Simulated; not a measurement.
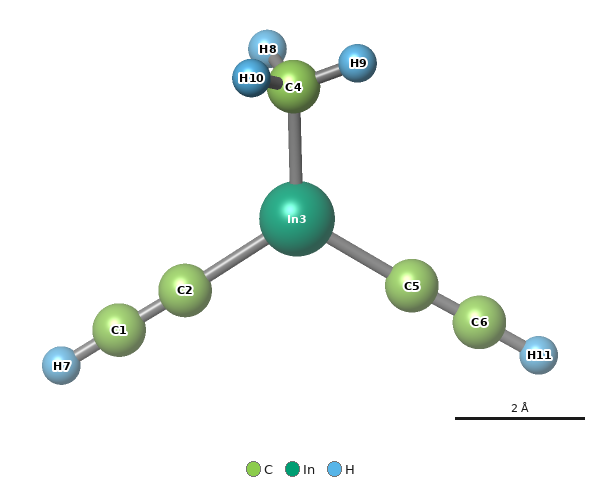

Fig. 1: The structure as given in the input (ball-and-stick view, seen at a tilt; atoms are numbered from 1 in the order of the input). Sticks mark near contacts. Bond lengths as drawn: C–C 1.21 Å, C–H 1.07 to 1.09 Å and C–In 2.09 to 2.13 Å.

# Single-point calculation, with input and output: C5H5In

The run: single-point calculation of C5H5In, SMILES C#[C][In]([CH3])[C]#C. Method and program: RKS PBE0-D4/def2-TZVPP.

The geometry comes from this level: PBE0-D4/def2-TZVP.

The input
```yaml
crystal:
  periodic: [false, false, false]
  atoms:
    - {symbol: C, position_ang: [2.774629, -0.418036, -1.666768]}
    - {symbol: C, position_ang: [1.743559, -0.261028, -1.054084]}
    - {symbol: In, position_ang: [-0.009037, -0.001840, 0.058730]}
    - {symbol: C, position_ang: [-0.053935, -0.262713, 2.173870]}
    - {symbol: C, position_ang: [-1.701407, 0.523192, -1.052280]}
    - {symbol: C, position_ang: [-2.700277, 0.827377, -1.662859]}
    - {symbol: H, position_ang: [3.678922, -0.554401, -2.215465]}
    - {symbol: H, position_ang: [0.108151, -1.315505, 2.411947]}
    - {symbol: H, position_ang: [-1.012994, 0.052473, 2.582071]}
    - {symbol: H, position_ang: [0.748103, 0.315146, 2.634672]}
    - {symbol: H, position_ang: [-3.575704, 1.095344, -2.209834]}
basis:
  gaussian: {orbitals: def2-TZVPP}
hamiltonian: {xc: pbe0, dispersion: d4}
output: {orbitals: {seedname: orbitals}}
```

Machine: 4 threads of AMD EPYC, 23 GiB of memory available, shared host.

Run as:
```bash
dft run in.yaml --threads 4 --pin off --events-out ev --progress --plain --max-ram 10444MiB
```

The program's output
```
Functional definition: PBE0
  name "PBE0"
  cite "Adamo & Barone, J. Chem. Phys. 110, 6158 (1999) doi:10.1063/1.478522"
  cite "Perdew, Burke & Ernzerhof, Phys. Rev. Lett. 77, 3865 (1996) doi:10.1103/PhysRevLett.77.3865"
  parent pbe
  parameter a = 0.25
  parameter kappa = 0.804
  parameter beta = 0.06672455060314922
  exchange = (1 - a)*pbe_x(kappa = kappa, mu = beta*pi^2/3) + a*exact_x
  correlation = pbe_c(beta = beta)
1676 factors; their error is unknown
mean field evaluation 1: about -10415.8613 eV, gradient 8.2e1 eV
mean field evaluation 2: about -10408.0409 eV, gradient 9.4e1 eV
mean field evaluation 4: about -10431.2629 eV, gradient 1.2e1 eV
mean field evaluation 8: about -10431.5923 eV, gradient 1.7e-1 eV
mean field evaluation 16: about -10431.6433 eV, gradient 2.8e-4 eV
mean field -10431.64326050 eV, -383.3558190016 hartree, gradient 4.2e-5 eV, S^2 0.000000; 0 other end points of the search recorded, 0 dependent functions left out
reference -10431.64330088 eV, -383.3558204854 hartree; 28, 28 occupied and 247, 247 virtual orbitals, 1676 factors
Total energy: -10431.83509702 eV, -383.3628688637 hartree
```

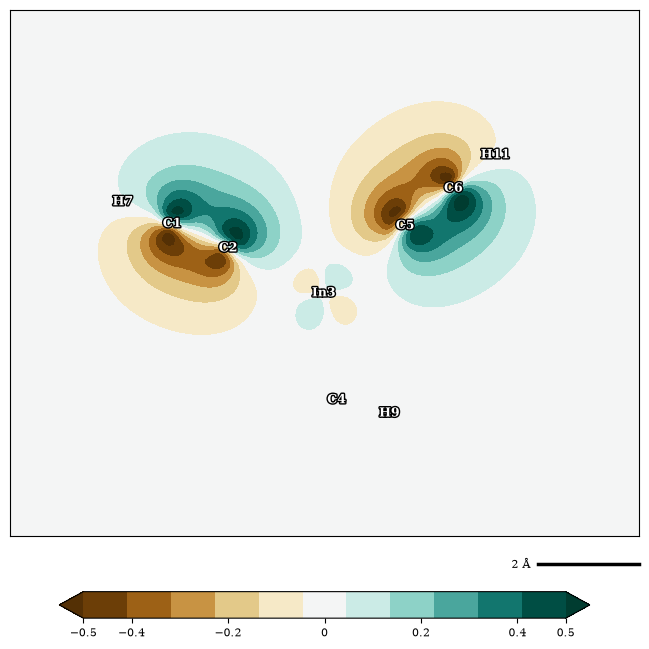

Fig. 2: One frontier orbital on the plane of atoms C4, In3 and C5 (values in Å⁻³ᐟ²; the overall sign is arbitrary). The HOMO−1, at −7.92 eV. By Hirshfeld shares it lies mainly on C6 (25 %), C1 (25 %), C5 (25 %) and C2 (20 %).

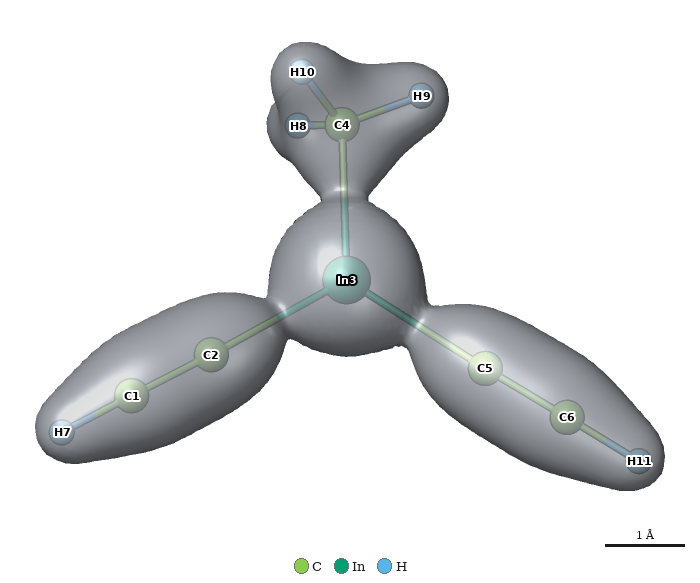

Fig. 3: Isosurface of the electron density at 0.6 e/Å³ (grey), seen at a tilt. At this value the surface is in one piece. On the grid the lowest density along these lines, outside the cores, is 2.8 e/Å³ (C–C, 1.21 Å), 0.72 e/Å³ (C–In, 2.09 Å), 2 e/Å³ (C–H, 1.07 Å) and 0.7 e/Å³ (C–In, 2.13 Å).

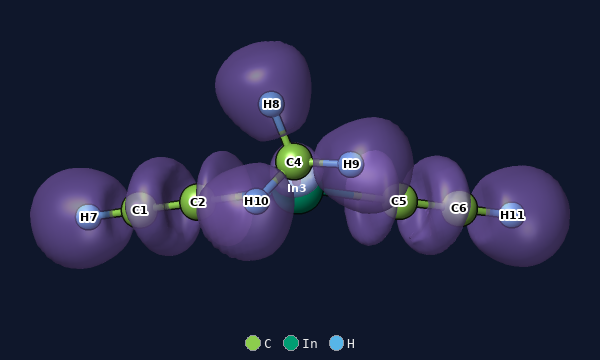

Fig. 4: Isosurface of the electron localisation function at 0.8 (purple), seen from the side. Only the valence region is drawn (cores and ρ < 0.01 e/Å³ removed). Along the contacts the grid gives the following. C–C (1.21 Å): the ELF peaks at about 0.85 between the atoms; a double or triple bond. C–In (2.09 Å): the ELF peaks at about 0.90 in the valence shell of C, 0.7 Å from its nucleus, and drops to about 0.20 between the two atoms.

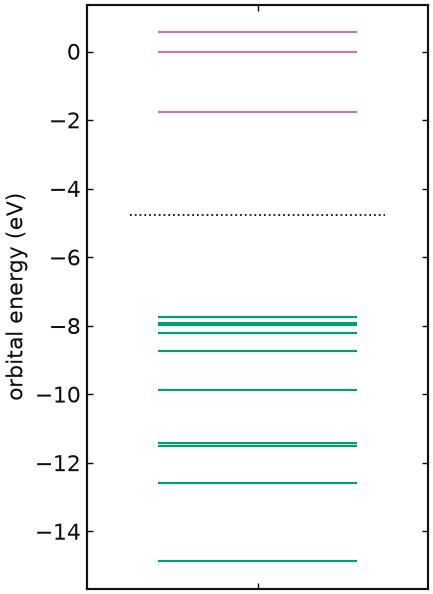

Fig. 5: Orbital energies near the frontier; the dotted line parts filled from empty levels, and levels within 0.02 eV of each other stand side by side. Highest filled −7.75 eV, lowest empty −1.76 eV, 5.99 eV apart.

Results in brief

- outcome: converged
- total energy: −10431.8351 eV
- mean-field energy: −10431.6433 eV
- dispersion energy: −0.1918 eV
- SCF solution under orbital rotations: stable
- HOMO: −7.75 eV
- LUMO: −1.76 eV
- wall time: 3.9 s (CPU time 13 s)
- peak memory: 0.75 GiB
